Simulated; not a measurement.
# Si2H6O: geometry relaxation

System: Si2H6O.
Method: RKS PBE0-D4/def2-TZVP.

Figures and captions count atoms from 1; the log counts them from 0 in places.

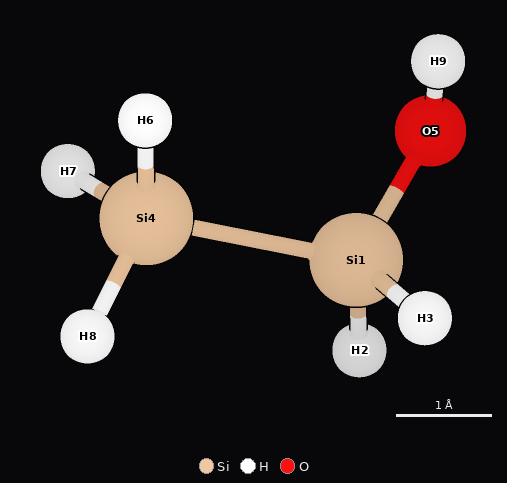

**Figure 1.** The starting structure (ball-and-stick view, seen at a tilt; atoms are numbered from 1 in the order of the input).

## The input
```yaml
crystal:
  periodic: [false, false, false]
  atoms:
    - {symbol: Si, position_ang: [-1.643903, 0.134958, -0.434019]}
    - {symbol: H, position_ang: [-1.392082, -1.240343, -0.930131]}
    - {symbol: H, position_ang: [-2.982618, 0.577778, -0.924276]}
    - {symbol: Si, position_ang: [-0.027965, 1.628561, -1.251380]}
    - {symbol: O, position_ang: [-1.624773, 0.020160, 1.217363]}
    - {symbol: H, position_ang: [-0.243537, 2.980635, -0.661713]}
    - {symbol: H, position_ang: [1.351350, 1.187331, -0.913812]}
    - {symbol: H, position_ang: [-0.148864, 1.741957, -2.731345]}
    - {symbol: H, position_ang: [-1.776010, 0.823454, 1.716948]}
basis:
  gaussian: {orbitals: def2-TZVP}
hamiltonian: {xc: pbe0, dispersion: d4}
relax: {f_tol: 0.005, max_steps: 200}
```

Run as:
```bash
dft run in.yaml --threads 8 --pin off --events-out ev --progress --plain --max-ram 19148MiB
```

## Output
```
Functional definition: PBE0
  name "PBE0"
  cite "Adamo & Barone, J. Chem. Phys. 110, 6158 (1999) doi:10.1063/1.478522"
  cite "Perdew, Burke & Ernzerhof, Phys. Rev. Lett. 77, 3865 (1996) doi:10.1103/PhysRevLett.77.3865"
  parent pbe
  parameter a = 0.25
  parameter kappa = 0.804
  parameter beta = 0.06672455060314922
  exchange = (1 - a)*pbe_x(kappa = kappa, mu = beta*pi^2/3) + a*exact_x
  correlation = pbe_c(beta = beta)
951 factors; their error is unknown
mean field evaluation 1: about -17889.0740 eV, gradient 5.1e1 eV
mean field evaluation 2: about -17880.4678 eV, gradient 8.5e1 eV
mean field evaluation 4: about -17893.2233 eV, gradient 1.7e0 eV
mean field evaluation 8: about -17893.2299 eV, gradient 4.5e-2 eV
mean field evaluation 16: about -17893.3010 eV, gradient 4.5e-5 eV
mean field -17893.30101783 eV, -657.5666838901 hartree, gradient 4.5e-5 eV, S^2 0.000000; 0 other end points of the search recorded, 0 dependent functions left out
the calculation of the forces begins
reference -17893.30105069 eV, -657.5666850978 hartree; 21, 21 occupied and 120, 120 virtual orbitals, 951 factors
relax step   1: F+E_penalty+E_count = -17893.43601734 eV  Δ(F+E_penalty+E_count) = +0.000e0 eV  max|allowed force component| = 5.199e-2 eV/Å  Δτ_max = 0.0000 Å  (24 SCF iters, accepted)
these checks for a lower state are left out or cut short: starts, cluster_reference, orbital_swaps, neighbouring_geometries, increment
951 factors; their error is unknown
mean field -17893.30109611 eV, -657.5666867668 hartree, gradient 2.1e-5 eV, S^2 0.000000; 0 other end points of the search recorded, 0 dependent functions left out
the calculation of the forces begins
reference -17893.30112896 eV, -657.5666879742 hartree; 21, 21 occupied and 120, 120 virtual orbitals, 951 factors
relax step   2: F+E_penalty+E_count = -17893.43612861 eV  Δ(F+E_penalty+E_count) = -1.113e-4 eV  max|allowed force component| = 2.830e-2 eV/Å  Δτ_max = 0.0047 Å  (21 SCF iters, accepted)
these checks for a lower state are left out or cut short: starts, cluster_reference, orbital_swaps, neighbouring_geometries, increment
951 factors; their error is unknown
mean field -17893.30112694 eV, -657.5666879000 hartree, gradient 1.3e-5 eV, S^2 0.000000; 0 other end points of the search recorded, 0 dependent functions left out
the calculation of the forces begins
reference -17893.30115979 eV, -657.5666891070 hartree; 21, 21 occupied and 120, 120 virtual orbitals, 951 factors
relax step   3: F+E_penalty+E_count = -17893.43616338 eV  Δ(F+E_penalty+E_count) = -3.477e-5 eV  max|allowed force component| = 8.011e-3 eV/Å  Δτ_max = 0.0035 Å  (21 SCF iters, accepted)
these checks for a lower state are left out or cut short: starts, cluster_reference, orbital_swaps, neighbouring_geometries, increment
951 factors; their error is unknown
mean field evaluation 32: about -17893.3011 eV, gradient 4.1e-4 eV
mean field -17893.30113411 eV, -657.5666881634 hartree, gradient 8.4e-6 eV, S^2 0.000000; 0 other end points of the search recorded, 0 dependent functions left out
the calculation of the forces begins
reference -17893.30116695 eV, -657.5666893704 hartree; 21, 21 occupied and 120, 120 virtual orbitals, 951 factors
relax step   4: F+E_penalty+E_count = -17893.43617024 eV  Δ(F+E_penalty+E_count) = -6.860e-6 eV  max|allowed force component| = 8.756e-3 eV/Å  Δτ_max = 0.0019 Å  (21 SCF iters, accepted)
these checks for a lower state are left out or cut short: starts, cluster_reference, orbital_swaps, neighbouring_geometries, increment
951 factors; their error is unknown
mean field -17893.30113578 eV, -657.5666882248 hartree, gradient 2.3e-5 eV, S^2 0.000000; 0 other end points of the search recorded, 0 dependent functions left out
the calculation of the forces begins
reference -17893.30116862 eV, -657.5666894316 hartree; 21, 21 occupied and 120, 120 virtual orbitals, 951 factors
relax step   5: F+E_penalty+E_count = -17893.43617587 eV  Δ(F+E_penalty+E_count) = -5.636e-6 eV  max|allowed force component| = 3.878e-3 eV/Å  Δτ_max = 0.0022 Å  (20 SCF iters, accepted)
```

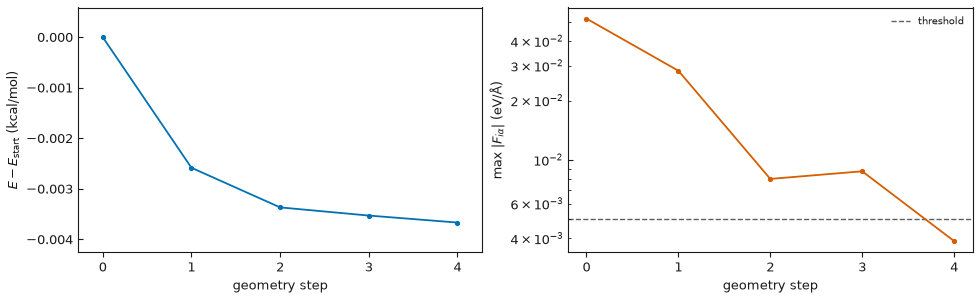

**Figure 2.** Progress of the relaxation, step by step (the first geometry is step 0 here and step 1 in the log). The atom that moves furthest after the best rigid fit is H7 (0.010 Å). Largest moves by element: H 0.010 Å, Si 0.004 Å, O 0.004 Å. The energy falls by next to nothing (0.0 kcal/mol) in 4 geometry steps. The largest force component goes from 0.052 to 0.0039 eV/Å. (Atoms are counted from 1 in the order of the input.)

```
951 factors; their error is unknown
mean field -17893.30113578 eV, -657.5666882248 hartree, gradient 2.2e-5 eV, S^2 0.000000; 1 other end points of the search recorded, 0 dependent functions left out
the calculation of the forces begins
reference -17893.30116862 eV, -657.5666894316 hartree; 21, 21 occupied and 120, 120 virtual orbitals, 951 factors
Total energy: -17893.43620871 eV, -657.5716520635 hartree
Atom 0 at    -1.647597     0.136596    -0.433967 Å, force     0.000265    -0.000232    -0.003878 eV/Å
Atom 1 at    -1.388897    -1.237506    -0.930997 Å, force    -0.001046    -0.000068    -0.000044 eV/Å
Atom 2 at    -2.987521     0.574201    -0.925227 Å, force    -0.000133    -0.000590    -0.000063 eV/Å
Atom 3 at    -0.031733     1.630038    -1.252347 Å, force    -0.000202    -0.000189     0.002505 eV/Å
Atom 4 at    -1.621757     0.020889     1.215635 Å, force    -0.000100    -0.000239     0.003050 eV/Å
Atom 5 at    -0.242167     2.983259    -0.663872 Å, force     0.000879     0.000561    -0.000688 eV/Å
Atom 6 at     1.344654     1.182218    -0.907573 Å, force    -0.000541     0.001060    -0.000485 eV/Å
Atom 7 at    -0.143546     1.742461    -2.732927 Å, force     0.000061    -0.000477     0.000262 eV/Å
Atom 8 at    -1.769839     0.822336     1.718910 Å, force     0.000817     0.000174    -0.000659 eV/Å
Dipole moment:    -0.064286     0.237325     0.056857 e Å
```

## Trajectory as extended XYZ (Å, eV, eV/Å), 5 frames, from step=1 to step=5
```
9
Properties=species:S:1:pos:R:3:forces:R:3 step=1 energy=-17893.43602
Si   -1.6439    0.1350   -0.4340   -0.0207   0.0029   0.0520
H    -1.3921   -1.2403   -0.9301    0.0066  -0.0041  -0.0013
H    -2.9826    0.5778   -0.9243    0.0042   0.0005  -0.0103
Si   -0.0280    1.6286   -1.2514   -0.0223   0.0097  -0.0087
O    -1.6248    0.0202    1.2174    0.0101   0.0033  -0.0382
H    -0.2435    2.9806   -0.6617    0.0046  -0.0022   0.0001
H     1.3514    1.1873   -0.9138    0.0100  -0.0062   0.0047
H    -0.1489    1.7420   -2.7313    0.0055  -0.0005   0.0014
H    -1.7760    0.8235    1.7169    0.0019  -0.0034   0.0003
9
Properties=species:S:1:pos:R:3:forces:R:3 step=2 energy=-17893.43613
Si   -1.6460    0.1352   -0.4337    0.0006   0.0038   0.0250
H    -1.3902   -1.2395   -0.9301   -0.0009  -0.0013   0.0000
H    -2.9841    0.5776   -0.9259   -0.0004  -0.0052   0.0007
Si   -0.0304    1.6289   -1.2518   -0.0056   0.0038  -0.0025
O    -1.6220    0.0205    1.2171   -0.0019   0.0035  -0.0283
H    -0.2431    2.9812   -0.6619    0.0015   0.0002  -0.0009
H     1.3480    1.1851   -0.9114    0.0034  -0.0032   0.0024
H    -0.1467    1.7422   -2.7320    0.0013   0.0002   0.0007
H    -1.7738    0.8233    1.7173    0.0018  -0.0019   0.0029
9
Properties=species:S:1:pos:R:3:forces:R:3 step=3 energy=-17893.43616
Si   -1.6470    0.1361   -0.4337    0.0015  -0.0045   0.0023
H    -1.3902   -1.2385   -0.9303    0.0014   0.0003  -0.0011
H    -2.9863    0.5748   -0.9257   -0.0007  -0.0001   0.0025
Si   -0.0313    1.6297   -1.2519    0.0012   0.0009  -0.0006
O    -1.6209    0.0206    1.2163   -0.0040   0.0065  -0.0080
H    -0.2420    2.9827   -0.6629    0.0000   0.0002  -0.0002
H     1.3461    1.1834   -0.9092   -0.0015  -0.0006   0.0006
H    -0.1449    1.7427   -2.7324    0.0001  -0.0003   0.0003
H    -1.7719    0.8230    1.7173    0.0019  -0.0023   0.0042
9
Properties=species:S:1:pos:R:3:forces:R:3 step=4 energy=-17893.43617
Si   -1.6471    0.1360   -0.4341   -0.0003   0.0034   0.0088
H    -1.3902   -1.2386   -0.9306    0.0013   0.0004   0.0003
H    -2.9866    0.5746   -0.9259   -0.0005  -0.0005   0.0005
Si   -0.0313    1.6298   -1.2520    0.0007   0.0000  -0.0015
O    -1.6215    0.0213    1.2159   -0.0012  -0.0032  -0.0062
H    -0.2421    2.9829   -0.6632   -0.0002  -0.0003  -0.0001
H     1.3459    1.1834   -0.9089   -0.0012  -0.0005   0.0006
H    -0.1444    1.7426   -2.7325    0.0004   0.0000   0.0002
H    -1.7711    0.8226    1.7190    0.0011   0.0009  -0.0025
9
Properties=species:S:1:pos:R:3:forces:R:3 step=5 energy=-17893.43618
Si   -1.6476    0.1366   -0.4340    0.0003  -0.0002  -0.0039
H    -1.3889   -1.2375   -0.9310   -0.0010  -0.0001   0.0000
H    -2.9875    0.5742   -0.9252   -0.0001  -0.0006  -0.0001
Si   -0.0317    1.6300   -1.2523   -0.0002  -0.0002   0.0025
O    -1.6218    0.0209    1.2156   -0.0001  -0.0002   0.0031
H    -0.2422    2.9833   -0.6639    0.0009   0.0006  -0.0007
H     1.3447    1.1822   -0.9076   -0.0005   0.0011  -0.0005
H    -0.1435    1.7425   -2.7329    0.0001  -0.0005   0.0003
H    -1.7698    0.8223    1.7189    0.0008   0.0002  -0.0007
```

## Results in brief

```csv
quantity,value
outcome,converged
total energy,−17893.4362 eV
mean-field energy,−17893.3012 eV
dispersion energy,−0.1350 eV
SCF solution under orbital rotations,stable
largest force (length of the vector) at the end,0.004 eV/Å
dipole moment,1.21 D
hardware,"8 threads of Arm Neoverse V1, 23 GiB of memory available, shared host"
wall time,4.1 s (CPU time 27 s)
peak memory,0.56 GiB
```
